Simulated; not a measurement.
# V_O (+2) in a 24-atom cell of CaO (Fm-3m), part 2 of 2

Aim: the structure, spin and electronic states of V_O in CaO (Fm-3m) with charge +2. The model is a cell of 24 host atoms with 1 O taken out.

Plane-wave PAW DFT, r2SCAN; relaxation and single points of a defect supercell at fixed charge in a uniform background.

So far: Starting point; Relaxing the atoms, r2SCAN.

## 3. Single point

Level of this step: plane-wave PAW DFT, r2SCAN; single point of a charged defect supercell on the structure relaxed with r2SCAN; PAW set soft_1.

Defect states can disperse in a cell of this size, so the energy is taken again at a 2×2×2 shifted mesh, on the relaxed structure. This run also reports how far each state near the gap is spread.

The sampling is now a 2×2×2 shifted mesh.

qp2.point/input.yaml

```yaml
crystal:
  checkpoint: "../qp2.relax.run"
  host: checkpoint
total_charge: 2
basis:
  ecutwfc: 500
  xc_grid: 2
hamiltonian:
  xc: r2scan
  pseudopotentials: { kind: paw, paw: { folder: soft_1 } }
kpoints:
  mp_grid: { grid: [2, 2, 2], shift: [0.5, 0.5, 0.5] }
scf:
  occupations: { method: fermi_dirac, width: 0.01 }
  max_iter: 100
output:
  forces: true
  eigenvalues: true
  charged_corrections:
    epsilon: 3.85
    static_epsilon: 16.67
    defect_position: [0.75, 0.25, 0.5]
  eigenstates: { localisation: true }
  populations: true
  band_densities: [{ bands: [v1, v1] }, { bands: [c1, c1] }]
  write_density: true
  write_potential: true
  volumetric_format: npy
  elf: true
checkpoint:
  read: "../qp2.relax.run"
  write: "../qp2.point.run"
  compress: false
  write_wavefunctions: false
  write_every: 100000
```

Launch:

```console
dft run input.yaml --threads 4 --pin off --max-ram 7536MiB --backend cpu --events-out ev --progress --plain --runs-dir out
```

Numbers of over 12 decimals in the logs are rounded to 6 here.

Log:

```text
[...]
crystal.checkpoint: the structure is that of <dir>, a `relax` run, at its step 5: its result, under r2scan at a charge of 2 e; 23 atoms read, 0 with a starting moment; crystal.structure_sha256 for this input is
[...]
Crystal: 23 atoms, lattice volume = 330.820 Å³
Basis set: ecut = 500 eV, 8407 PW (Γ), exchange–correlation on 100×100×150 points (8 copies of the dense FFT grid, shifted against one another)
Bands: 115, of which v1, the nominal top of the filled ones, is band 92 counted from 1 (91 counted from 0)
Symmetry: 1 space group operations
[...]
k-points: 4 of 8 (time reversal used)
[...]
Stability of the state it starts from, as read at its close in the unpolarized treatment: not read negative (Ritz values of 1 − χ₀K, real part plus size of imaginary part, from 1.0 to 1.6, by its mixing steps under no symmetry)
[...]
SCF iter   7: F=-28175.696038 eV  HF=-28175.696038 eV  |F-HF|=1.96e-9  |Δ(HF+E_count)|=   2.83e-8  Δρ=1.85e-6  dr2=1.29e-8  dr2_τ=5.80e-10  ethr=5.43e-11  ⟨swp⟩=14.5  Hψ=3289  notcnv=0
SCF 1 converged in 7 iterations: F = -28175.696038 eV  dr2 = 1.29e-8
[...]
SCF converged after 7 iterations
Free energy (F): -28175.696038 eV
[...]
Internal energy: -28175.696038 eV  (E = F + TS)
E sigma→0 (E₀):  -28175.696038 eV
Fermi energy:    8.519230 eV
[...]
--- Forces (eV/Å), atoms counted from 1 ---
  atom   1  Ca    -0.01289056     0.01213392     0.00066004
  atom   2  O      0.00036528    -0.00137632    -0.02433561
  atom   3  Ca     0.06871700     0.00686068     0.00162673
  [... 1 atom left out ...]
  atom   5  Ca    -0.00645964    -0.06754319    -0.00158991
  [... 3 atoms left out ...]
  atom   9  Ca     0.00646794     0.00574738     0.04381028
  [... 4 atoms left out ...]
  atom  14  O     -0.04679152    -0.04677026    -0.00966834
  [... 1 atom left out ...]
  atom  16  Ca    -0.00600174    -0.00599743    -0.04279678
  atom  17  O      0.04691018     0.04763511     0.01020350
  [... 1 atom left out ...]
  atom  19  O     -0.00111378     0.00111203    -0.02477147
  atom  20  Ca     0.00718317     0.06913159     0.00109639
  [... 1 atom left out ...]
  atom  22  Ca    -0.06747866    -0.00661757    -0.00108526
  [... 1 atom left out ...]
  max |Σ_I F_I| component: 5.37e-3 eV/Å
--- Charged-cell corrections in eV (Makov–Payne, q = +2.000 e, ε = 3.850 of the electrons, 16.670 with the ions) ---
[...]
E_corr1          = +3.014565  (monopole, q²α_M/2εL)
  F Makov-Payne    = n/a  (the rows are of the electrons' constant alone; dft place-levels tells what screens the charge)
[...]
--- Band table (eV) ---
[...]
[... further k-points left out ...]
--- Löwdin populations: 23 sites ---
  site symbol       q [e]
     0     Ca      8.3272
     1      O      7.3422
     2     Ca      8.3263
  [... 1 atom left out ...]
     4     Ca      8.3263
  [... 3 atoms left out ...]
     8     Ca      8.3268
  [... 4 atoms left out ...]
    13      O      7.3461
  [... 1 atom left out ...]
    15     Ca      8.3268
    16      O      7.3462
  [... 1 atom left out ...]
    18      O      7.3422
    19     Ca      8.3263
  [... 1 atom left out ...]
    21     Ca      8.3263
  [... 1 atom left out ...]
  spilling = 0.018007 (of n_electrons = 184.000000)
--- Band densities, each state counted as filled ---
  window                                       electrons  max residual (eV)  cut levels
  bands: [v1, v1]                               2.000000             1.3e-9           0
  bands: [c1, c1]                               2.000000             4.5e-4           0
```

Elapsed: 16 s, on 4 threads of Arm Neoverse V1, shared host; peak memory 1.2 GiB.

In the SCF lines HF is the Harris–Foulkes energy and dr2 the Hartree energy of the density residual, in eV; the loop may stop once dr2 is under the threshold and the program's other checks hold. Hψ counts applications of the Hamiltonian.

Under r2SCAN at a 2×2×2 shifted mesh the largest force component on this structure is 0.07 eV/Å.

From eigenstates.tsv, first k-point; energies on the run's zero. The participation number counts the atoms that a state is spread over, of 23; bands count from 0.

| spin | band | energy (eV) | occupation | participation | largest share on | share |
| --- | --- | --- | --- | --- | --- | --- |
| both | 86 | 6.810 | 2.00 | 7.6 | O2 | 0.16 |
| both | 87 | 6.843 | 2.00 | 9.6 | O10 | 0.20 |
| both | 88 | 6.899 | 2.00 | 8.9 | O19 | 0.14 |
| both | 89 | 6.937 | 2.00 | 8.5 | O10 | 0.25 |
| both | 90 | 7.234 | 2.00 | 8.6 | O4 | 0.15 |
| both | 91 | 7.302 | 2.00 | 7.4 | O21 | 0.16 |
| both | 92 | 9.736 | 0.00 | 9.0 | Ca9 | 0.14 |
| both | 93 | 11.888 | 0.00 | 18.5 | Ca1 | 0.08 |
| both | 94 | 12.311 | 0.00 | 16.9 | Ca9 | 0.10 |
| both | 95 | 12.630 | 0.00 | 17.1 | Ca7 | 0.09 |
| both | 96 | 12.710 | 0.00 | 14.4 | Ca9 | 0.11 |

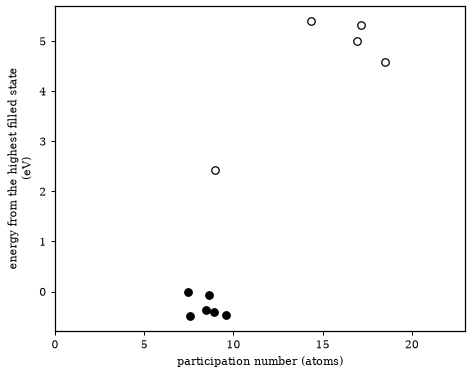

States next to the filling edge at the first k-point: energy against spread. Filled marks are occupied, open marks empty.

Under r2SCAN at the first k-point of a 2×2×2 shifted mesh, the highest filled state is spread over 7 of 23 atoms, and the lowest empty one, 2.43 eV above it, is spread over 9 of 23 atoms.

Löwdin populations of the atoms near the centre, and their excess over far atoms of the same element, which can also hold differences between inequivalent host sites (the log counts sites from 0):

| atom | distance from the centre (Å) | electrons | excess |
| --- | --- | --- | --- |
| Ca9 | 2.54 | 8.327 | -0.003 |
| Ca16 | 2.55 | 8.327 | -0.003 |
| Ca20 | 2.56 | 8.326 | -0.004 |
| Ca3 | 2.56 | 8.326 | -0.004 |
| Ca22 | 2.57 | 8.326 | -0.004 |
| Ca5 | 2.57 | 8.326 | -0.004 |
| O14 | 3.32 | 7.346 | 0.008 |
| O19 | 3.33 | 7.342 | 0.004 |

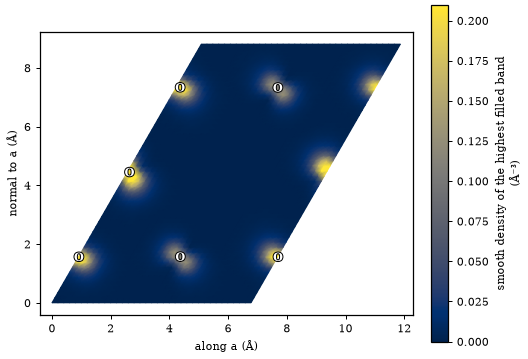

Smooth density of the highest filled band in the ac plane at fractional y = 0.250, through the centre, with atoms of O within 0.45 Å of it.

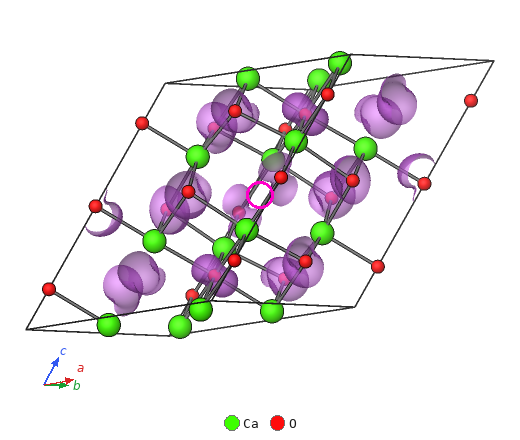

Surface of smooth density of the highest filled band = 0.018 Å⁻³, which holds about 70 % of the integral of its size. A ring marks the centre wherever it is empty. Bonds to atoms that aren't drawn are left out.

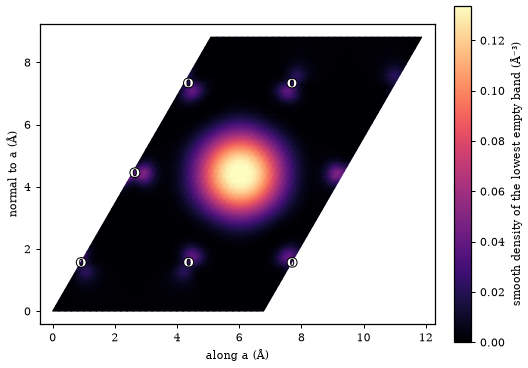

Smooth density of the lowest empty band in the ac plane at fractional y = 0.250, through the centre, with atoms of O within 0.45 Å of it.

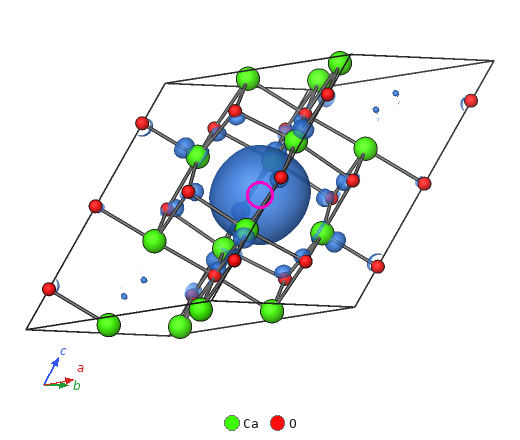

Surface of smooth density of the lowest empty band = 0.022 Å⁻³, which holds about 70 % of the integral of its size. A ring marks the centre wherever it is empty. Bonds to atoms that aren't drawn are left out.

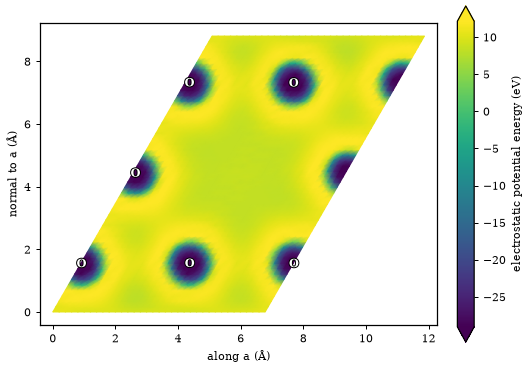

Electrostatic potential energy in the ac plane at fractional y = 0.250, through the centre, with atoms of O within 0.45 Å of it. With pseudopotentials it is smooth inside the atoms' cores, unlike the true potential.

From the caveats of place-levels on the r2SCAN run of this state at a 2×2×2 shifted mesh, each cut to its opening words:

- charge +2: its alignment with the host at atomic sites is doubtful: the mean over the far sites moves by +0.5062 eV from their farther parts to their nearer, more than [...]
- charge +2: the far atoms show a dipole or second moment of the defect's charge, for which the correction takes or leaves out 0.264 eV: further moments aren't read, and [...]
- charge +2: its displacements don't fall off away from the defect: farther atoms stand 0.039 Å off the host's places

## 4. Outcome

| Property | Result |
| --- | --- |
| charge | +2 |
| total moment | none, the run has no spin polarisation |
| energy gained in the first finished relaxation of this state as set up | 1.75 eV, from the randomly displaced start |
| largest displacement from the ideal sites | 0.17 Å |
| atoms nearest to the centre | Ca 2.54, Ca 2.55, Ca 2.56, Ca 2.56, Ca 2.57, Ca 2.57 Å |
| correction by place-levels, image charge and alignment (r2SCAN) | 0.26 eV |
| highest filled state at the first k-point | spread over 7 of 23 atoms |
| lowest empty state at the first k-point | 2.43 eV above it, spread over 9 of 23 atoms |

At charge +2 the cell relaxes by 1.75 eV from its start (a figure that depends in part on that start) in its first finished relaxation; after the last one (r2SCAN) atoms stand up to 0.17 Å from the ideal sites; at the first k-point the highest filled state is spread over 7 of 23 atoms and the lowest empty one lies 2.43 eV above it. place-levels (r2SCAN) holds charge +2 at 0 μB, and puts (+2/+1) at 1.48 eV above the valence top, with a gap of 4.20 eV. The energy fell by 1.748 eV from the randomly displaced start; against the sites as typed, Ca20 ends farthest off, by 0.17 Å, once the mean shift is taken out. Against a neutral run at the same places, place-levels reads the difference in charge as narrow (0.43 Å where it is widest against the cell, wide from 0.96 Å); the carrier so read can be that of either run. What this leaves open: the images are only 6.8 Å apart; r2SCAN makes the gap too small and tends to spread out bound carriers.

[Logs are printed without paths, hosts, clocks, repeated set-up lines and the standing remarks that a program may print on its own settings, such as how far it seeks lower states.]

[Hosts, paths, dates, database ids (printed as entryN), source tags and the programs' standing remarks are cut or masked in the printed files.]

[A defect's name tells the site on which it was built; relaxed atoms can leave that site.]

[For some hosts the program warned that the k-mesh of the response run may be too coarse for force constants and the static dielectric constant; such warnings are not shown here.]
